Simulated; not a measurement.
**An interface of Au on ZnSe**

The task, for ZnSe: strain Au to the base's plane, then build the interface, and read its line-up and energy.

Computed with an electronic-structure code (DFT LDA, scalar-relativistic, plane waves, PAW, unless a step's input says otherwise).

1 further run of the same task is left out (set aside as unsound or not needed).

### Step 1. The system as given

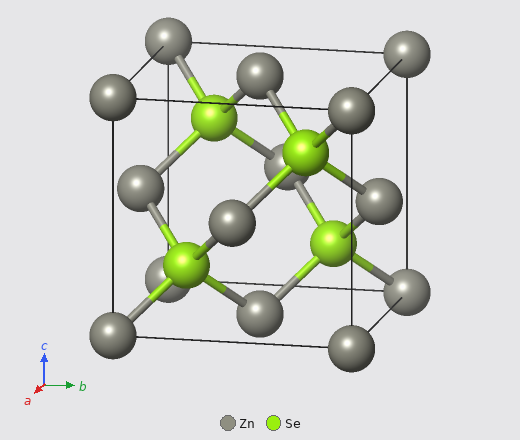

Start, viewed slightly off an axis; zinc grey, selenium green. Atoms on the faces are drawn again on the opposite ones. The cell drawn here is the conventional one.

Structure file:

```
CELL_PARAMETERS angstrom
0.00000 2.78376 2.78376
2.78376 0.00000 2.78376
2.78376 2.78376 0.00000
ATOMIC_POSITIONS crystal
Zn 0.00000 0.00000 0.00000
Se 0.25000 0.25000 0.25000
```

It goes back to an entry of the Materials Project.

It is the result of an earlier relaxation at this level (volume 21.57 Å³/atom; gap on the mesh: 1.25 eV).

### Step 2. The bulk's band edges

The input, input.yaml:

```yaml
crystal:
  lattice:
    - [0.0, 2.7837636483, 2.7837636483]
    - [2.7837636483, 0.0, 2.7837636483]
    - [2.7837636483, 2.7837636483, 0.0]
  atoms:
    - { symbol: Zn, position: [0.0, 0.0, 0.0] }
    - { symbol: Se, position: [0.25, 0.25, 0.25] }
basis:
  ecutwfc: 420
kpoints:
  mp_grid: { grid: [8, 8, 8] }
  band_path: { path: [VBM, CBM], npoints: 2 }
hamiltonian:
  xc: lda
scf:
  occupations: { method: gaussian, width: 0.02 }
output:
  forces: true
  stress: true
  eigenvalues: true
```

Launch:

```console
$ dft run input.yaml --threads 4 --pin off --max-ram 8192MiB --backend cpu --events-out ev --progress --plain --runs-dir out
```

Output, cut to the lines that bear on the results:

```text
Warning: RAYON_NUM_THREADS=4 ignored (pool sized by the plan → 4); use --threads N
[...]
Pseudopotentials: kind: paw
Pseudopotential: Zn, paw, valence charge 12, recommended cutoff 420 eV (normal), Zn.paw
Pseudopotential: Se, paw, valence charge 16, recommended cutoff 420 eV (normal), Se.paw
Functional definition: SPW92
[...]
Crystal: 2 atoms, lattice volume = 43.145 Å³
Basis set: ecut = 420 eV, 869 PW (Γ)
Bands: 18, of which v1, the nominal top of the filled ones, is band 14 counted from 1 (13 counted from 0)
Symmetry: 24 space group operations
Space group: F-43m (ITA 216), of the structure as read, at distance tolerance 3.5e-5 Å
k-points: 29 of 512 (time reversal used)
[...]
NSCF: frozen V_eff on 2 k-points
NSCF: frozen V_eff on 2 k-points
NSCF: frozen V_eff on 3 k-points
SCF converged after 6 iterations
Free energy (F): -8630.850237 eV
[...]
E sigma→0 (E₀):  -8630.850237 eV
Fermi energy:    7.832634 eV
[...]
--- Forces (eV/Å), atoms counted from 1 ---
  atom   1  Zn     0.00000000     0.00000000    -0.00000000
  atom   2  Se    -0.00000000    -0.00000000    -0.00000000
[...]
--- Stress (GPa, compression-positive) ---
       -0.002227      -0.000000      -0.000000
       -0.000000      -0.002227       0.000000
        0.000000       0.000000      -0.002227
  P = ⅓ Tr σ = -0.0022 GPa (-0.022 kbar)
--- Band table (eV; the first three rows and the last of 29) ---
  k-point 0: bands = ["-39.9561", "-39.9561", "-39.9561", "-39.9506", "-39.9506", "-6.4693", "0.3424", "0.3424", "0.3424", "0.7523", "0.7523", "7.2076", "7.2076", "7.2076", "8.4573", "12.9065", "12.9065", "12.9065"]
[...]
```

Wall time 2.7 s (4 threads of Arm Neoverse N1, shared host); peak memory 0.33 GiB.

### Step 3. Changed: starting moments, spin_polarized true

The input, input.yaml:

```yaml
crystal:
  lattice:
    - [0.0, 2.7837636483, 2.7837636483]
    - [2.7837636483, 0.0, 2.7837636483]
    - [2.7837636483, 2.7837636483, 0.0]
  atoms:
    - { symbol: Zn, position: [0.0, 0.0, 0.0], spin: 1.0 }
    - { symbol: Se, position: [0.25, 0.25, 0.25], spin: 3.0 }
basis:
  ecutwfc: 420
kpoints:
  mp_grid: { grid: [8, 8, 8] }
hamiltonian:
  xc: lda
scf:
  occupations: { method: gaussian, width: 0.02 }
output:
  forces: true
  eigenvalues: true
  stress: true
magnetization:
  spin_polarized: true
```

Launch:

```console
$ dft run input.yaml --threads 4 --pin off --max-ram 8192MiB --backend cpu --events-out ev --progress --plain --runs-dir out
```

Output:

```text
Warning: RAYON_NUM_THREADS=4 ignored (pool sized by the plan → 4); use --threads N
Engine: dft, aarch64-unknown-linux-gnu
Pseudopotentials: kind: paw
Pseudopotential: Zn, paw, valence charge 12, recommended cutoff 420 eV (normal), Zn.paw
Pseudopotential: Se, paw, valence charge 16, recommended cutoff 420 eV (normal), Se.paw
Functional definition: SPW92
  exchange = slater_x
  correlation = pw_c
Crystal: 2 atoms, lattice volume = 43.145 Å³
Basis set: ecut = 420 eV, 869 PW (Γ)
Bands: 20, of which v1, the nominal top of the filled ones, is band 14 counted from 1 (13 counted from 0)
Symmetry: 24 space group operations
Space group: F-43m (ITA 216), of the structure as read, at distance tolerance 3.5e-5 Å
Magnetic group: BNS 216.74 (UNI 1576), of the structure as read, at distance tolerance 3.5e-5 Å
k-points: 29 of 512 (time reversal used)
Non-local potential: Zn, projectors of the file, l = 0: 2, l = 1: 2, l = 2: 3, l = 3: 1
Non-local potential: Se, projectors of the file, l = 0: 2, l = 1: 2, l = 2: 3, l = 3: 1
PAW form: soft (Blöchl's): semilocal exchange-correlation on the pseudo side does not see the compensation charge
PAW frozen core: Zn, regenerated for the run's functional, and the local potential with it (the file was generated under x = pbe(κ = 0.804, μ = 0.2195149727645171), c = pbe(β = 0.06672455060314922))
PAW frozen core: Se, regenerated for the run's functional, and the local potential with it (the file was generated under x = pbe(κ = 0.804, μ = 0.2195149727645171), c = pbe(β = 0.06672455060314922))
PAW one-centre angular grid: Zn, 590 points (default); XC on 64 Gauss nodes
PAW one-centre angular grid: Se, 590 points (default); XC on 64 Gauss nodes
Initial density: superposition of atomic densities (chi_scale 0.1, normalization cell, long waves kept (reshape's long-wave potential 0.00 eV rms))
Starting moments: Σ|m| = 4 μB on 2 of 2 sites
Initial wavefunctions: pseudopotential atomic-orbital guess
Functional: x = slater, c = lda
iter 1 solved again at ethr=3.01e-3 eV; its pass at ethr=3.10e-3 eV (dr2=8.44e-1 eV) is discarded
SCF iter   1: F=—  HF=-8629.446493 eV  |F-HF|=—  |Δ(HF+E_count)|=         —  Δρ=1.94e-1 (↑1.94e-1 ↓1.94e-1)  dr2=8.47e-1  dr2_m=1.46e1  M=0.000 μB ∫|m|=0.180 μB  β_m=0.30  ethr=3.01e-3  ⟨swp⟩=1.0  Hψ=7179  notcnv=0
preconditioner: auto → none  [insulator: Δε(μ)=0.393 eV  Ē_g=14.848 eV  σ=0.020 eV  W_gap=1.00  n_scr=14 (ndim 8)  ℏωp=24.0 eV  f_vac=0.037  D(μ)=0.00/eV (n_scr^D=0)  ε∞_Penn≈3.6]
SCF iter   2: F=—  HF=-8630.048161 eV  |F-HF|=—  |Δ(HF+E_count)|=   6.02e-1  Δρ=1.39e-1 (↑1.39e-1 ↓1.32e-1)  dr2=1.19e-1  dr2_m=7.21e0  M=0.000 μB ∫|m|=0.138 μB  β_m=0.30  ethr=3.01e-3  ⟨swp⟩=2.2  Hψ=1987  notcnv=0
SCF iter   3: F=—  HF=-8630.434189 eV  |F-HF|=—  |Δ(HF+E_count)|=   3.86e-1  Δρ=9.69e-2 (↑9.69e-2 ↓9.29e-2)  dr2=2.98e-2  dr2_m=3.55e0  M=0.000 μB ∫|m|=0.104 μB  β_m=0.30  ethr=4.24e-4  ⟨swp⟩=2.4  Hψ=2028  notcnv=0  defer=81
SCF iter   4: F=—  HF=-8630.637400 eV  |F-HF|=—  |Δ(HF+E_count)|=   2.03e-1  Δρ=6.67e-2 (↑6.67e-2 ↓6.62e-2)  dr2=1.06e-3  dr2_m=1.75e0  M=0.000 μB ∫|m|=0.078 μB  β_m=0.30  ethr=1.06e-4  ⟨swp⟩=2.9  Hψ=2095  notcnv=0  defer=90
SCF iter   5: F=—  HF=-8630.743963 eV  |F-HF|=—  |Δ(HF+E_count)|=   1.07e-1  Δρ=4.69e-2 (↑4.69e-2 ↓4.64e-2)  dr2=3.51e-4  dr2_m=8.61e-1  M=0.000 μB ∫|m|=0.059 μB  β_m=0.30  ethr=3.77e-6  ⟨swp⟩=2.0  Hψ=2146  notcnv=0  defer=90
SCF iter   6: F=—  HF=-8630.797151 eV  |F-HF|=—  |Δ(HF+E_count)|=   5.32e-2  Δρ=3.29e-2 (↑3.29e-2 ↓3.27e-2)  dr2=6.95e-5  dr2_m=4.25e-1  M=0.000 μB ∫|m|=0.044 μB  β_m=0.30  ethr=1.25e-6  ⟨swp⟩=2.0  Hψ=2128  notcnv=0  defer=90
SCF iter   7: F=—  HF=-8630.823674 eV  |F-HF|=—  |Δ(HF+E_count)|=   2.65e-2  Δρ=2.31e-2 (↑2.31e-2 ↓2.30e-2)  dr2=1.14e-5  dr2_m=2.10e-1  M=0.000 μB ∫|m|=0.033 μB  β_m=0.30  ethr=2.48e-7  ⟨swp⟩=2.1  Hψ=2075  notcnv=0  defer=90
Mixer restart at iter 7: flushing history
spin-set hold released at iteration 7 (site moments contracting): the magnetisation degrees of freedom join the quasi-Newton model from the next iteration; the mixer history was flushed
SCF iter   8: F=—  HF=-8630.836918 eV  |F-HF|=—  |Δ(HF+E_count)|=   1.32e-2  Δρ=1.62e-2 (↑1.62e-2 ↓1.62e-2)  dr2=5.91e-6  dr2_m=1.04e-1  M=0.000 μB ∫|m|=0.025 μB  β_m=0.65  ethr=4.07e-8  ⟨swp⟩=3.1  Hψ=2371  notcnv=0  defer=90
SCF iter   9: F=—  HF=-8630.850220 eV  |F-HF|=—  |Δ(HF+E_count)|=   1.33e-2  Δρ=2.44e-4 (↑2.33e-4 ↓2.44e-4)  dr2=1.22e-7  dr2_m=2.25e-5  M=0.000 μB ∫|m|=0.003 μB  β_m=0.82  ethr=2.11e-8  ⟨swp⟩=3.1  Hψ=2972  notcnv=0  defer=90
SCF iter  10: F=—  HF=-8630.850235 eV  |F-HF|=—  |Δ(HF+E_count)|=   1.54e-5  Δρ=8.62e-5 (↑8.62e-5 ↓6.59e-5)  dr2=2.42e-7  dr2_m=2.23e-6  M=0.000 μB ∫|m|=0.001 μB  β_m=0.91  ethr=3.57e-10  ⟨swp⟩=9.6  Hψ=6410  notcnv=0
SCF iter  11: F=—  HF=-8630.850238 eV  |F-HF|=—  |Δ(HF+E_count)|=   2.99e-6  Δρ=5.24e-5 (↑4.26e-5 ↓5.24e-5)  dr2=2.20e-6  dr2_m=1.76e-8  M=0.000 μB ∫|m|=0.000 μB  β_m=0.67  ethr=4.34e-10  ⟨swp⟩=3.3  Hψ=2363  notcnv=0
SCF iter  12: F=—  HF=-8630.850237 eV  |F-HF|=—  |Δ(HF+E_count)|=   1.23e-6  Δρ=1.14e-5 (↑1.14e-5 ↓5.46e-6)  dr2=4.70e-8  dr2_m=1.68e-8  M=0.000 μB ∫|m|=0.000 μB  β_m=0.72  ethr=3.57e-10  ⟨swp⟩=4.0  Hψ=5661  notcnv=0
SCF iter  13: F=—  HF=-8630.850237 eV  |F-HF|=—  |Δ(HF+E_count)|=   3.67e-9  Δρ=2.85e-6 (↑2.85e-6 ↓1.81e-6)  dr2=1.12e-8  dr2_m=7.09e-10  M=0.000 μB ∫|m|=0.000 μB  β_m=0.60  ethr=1.68e-10  ⟨swp⟩=4.6  Hψ=4233  notcnv=0
SCF iter  14: F=-8630.850237 eV  HF=-8630.850237 eV  |F-HF|=1.46e-11  |Δ(HF+E_count)|=   5.95e-9  Δρ=1.61e-7 (↑1.61e-7 ↓8.07e-8)  dr2=1.28e-11  dr2_m=4.68e-12  M=0.000 μB ∫|m|=0.000 μB  ethr=4.00e-11  ⟨swp⟩=3.9  Hψ=3215  notcnv=0
SCF 1 converged in 14 iterations: F = -8630.850237 eV  dr2 = 1.28e-11
WARN: the starting moments were not kept: the SCF closed with an absolute magnetisation of 1.3e-6 μB, where they sum to 4 μB in size (2 sites). That is at most 0.1 of that sum. Measured as dr2_m measures the in/out step, that magnetisation stands 2.7e-13 eV from none, at or under the dr2_threshold of 1.0e-7 eV: it is no larger than a step whose dr2_m would equal this threshold. The system may hold no moment; this SCF shows only that its start led to no more than that. To try another start: raise the starting moments (crystal.atoms[].spin, magnetization.per_species, magnetization.initial_magnetization, or on a non-collinear deck that types none of these the spinor_matrix: blocks that start its atoms; where the total moment is fixed, keep their sum and leave initial_magnetization as it is; typed ones take the place of any that the run laid by itself, positive ones on a crystal's lanthanoids without a Hubbard term where scf.initial_density.shell_occupations: [] is typed) or, if the notice of its spin-set hold's release reads "site moments contracting" or "site moments show no strong build", lengthen the hold (scf.mixing.spin_hold: { on: { confirm: 4 } }). Each may lead to a state that holds a moment. A second SCF, from the converged charge density, with the starting moments and any scf.initial_density.shell_occupations laid on it anew, would have followed, and was not run: the deck does not ask for one (magnetization.retry_lost_moments is false, the default). To let it run, set magnetization.retry_lost_moments: true and run the deck again, where that key's refused combinations let it; where memory then withholds it, that run's warning says so.
SCF converged after 14 iterations
Magnetization: 0.0000 μB (14.0000 up, 14.0000 down)
Absolute magnetization: 0.0000 μB (∫|ρ↑−ρ↓|, with the PAW one-centre terms)
Spin contamination: 0.0000 ħ² per cell (⟨S²⟩ above its minimum at these occupations)
Per-site moments (μB) at R_I (Å): [(-1.7568484206538066e-7, 0.9944591404932729), (2.313502628321853e-7, 0.9944591404932729)]
Free energy (F): -8630.850237 eV
Harris-Foulkes:  -8630.850237 eV  (|F-HF|=1.46e-11)
Internal energy: -8630.850237 eV  (E = F + TS)
E sigma→0 (E₀):  -8630.850237 eV
Fermi energy:    7.832584 eV
--- Per-component energies (eV) ---
  E_band       = -377.488025
  E_kinetic    = 252.137653
  E_local      = -4322.943967  (includes V_loc(G=0)·N_el)
  E_nonlocal   = 27.337696
  E_hartree    = 2001.384438
  E_xc         = -239.796281
  E_vxc        = -152.902450  (∫ρ·V_xc dr)
  E_paw        = -3582.893287  (= ΣΔE_a)
  E_vpaw       = -183.884996  (= ΣTr[D̂ρ^β])
  E_aug_tail   = -0.000959  (compensation charges beyond the density's cutoff)
  E_ewald      = -2769.850034
  E_core_change = 3.774504  (= ΣΔE_core)
  E_smearing   = -0.000000  (= −TS)
  E_closure    = -0.000000  (closes the sum)
  Σ components = -8630.850237   (vs F -8630.850237, Δ=0.00e0)
--- Forces (eV/Å), atoms counted from 1 ---
  atom   1  Zn     0.00000000    -0.00000000     0.00000000
  atom   2  Se    -0.00000000     0.00000000     0.00000000
  max |Σ_I F_I| component: 1.94e-16 eV/Å
--- Stress (GPa, compression-positive) ---
       -0.002351      -0.000000      -0.000000
        0.000000      -0.002351       0.000000
       -0.000000       0.000000      -0.002351
  P = ⅓ Tr σ = -0.0024 GPa (-0.024 kbar)
--- Band table (eV; the first three rows and the last of 58) ---
  k-point 0 ↑: bands = ["-39.9567", "-39.9567", "-39.9567", "-39.9511", "-39.9511", "-6.4694", "0.3424", "0.3424", "0.3424", "0.7523", "0.7523", "7.2076", "7.2076", "7.2076", "8.4573", "12.9065", "12.9065", "12.9065", "17.0557", "18.8359"]
  k-point 1 ↑: bands = ["-39.9567", "-39.9566", "-39.9566", "-39.9511", "-39.9511", "-6.3579", "0.3460", "0.3600", "0.3600", "0.7505", "0.7505", "5.7931", "7.0380", "7.0380", "9.4834", "12.8602", "13.1797", "13.1797", "17.9330", "17.9330"]
  k-point 2 ↑: bands = ["-39.9566", "-39.9566", "-39.9566", "-39.9511", "-39.9511", "-6.0668", "0.3957", "0.3985", "0.3985", "0.7520", "0.7520", "3.9534", "6.6797", "6.6797", "9.9026", "13.5761", "13.5761", "13.7667", "17.6786", "17.6786"]
  k-point 28 ↓: bands = ["-39.9566", "-39.9565", "-39.9562", "-39.9511", "-39.9510", "-5.2774", "0.4604", "0.5722", "0.7096", "0.7190", "1.0983", "2.1945", "4.1834", "4.2518", "12.5566", "12.9011", "14.1381", "14.7698", "19.1397", "21.3041"]
```

It took 4.8 s on 4 threads of Arm Neoverse N1, shared host; peak memory 0.34 GiB.

```tsv
run	ending	energy change	pressure (GPa)	gap (eV)	force (eV/Å)	cycles	time
step 2	converged	0	0.0	1.25	0.00	6	2.7 s
variant	converged	0.0 meV/atom	0.0	1.25	0.00	14	4.8 s
```

With the changed spin polarisation the energy stays within 0.5 meV/atom: no moment survives, so both runs end on the same non-magnetic state.

It gives the reference energy and the valence top over the mean potential, needed to line up the bands later. Its energy with the smearing taken to zero: -4315.4251 eV/atom.

[end of part 1 of 4]
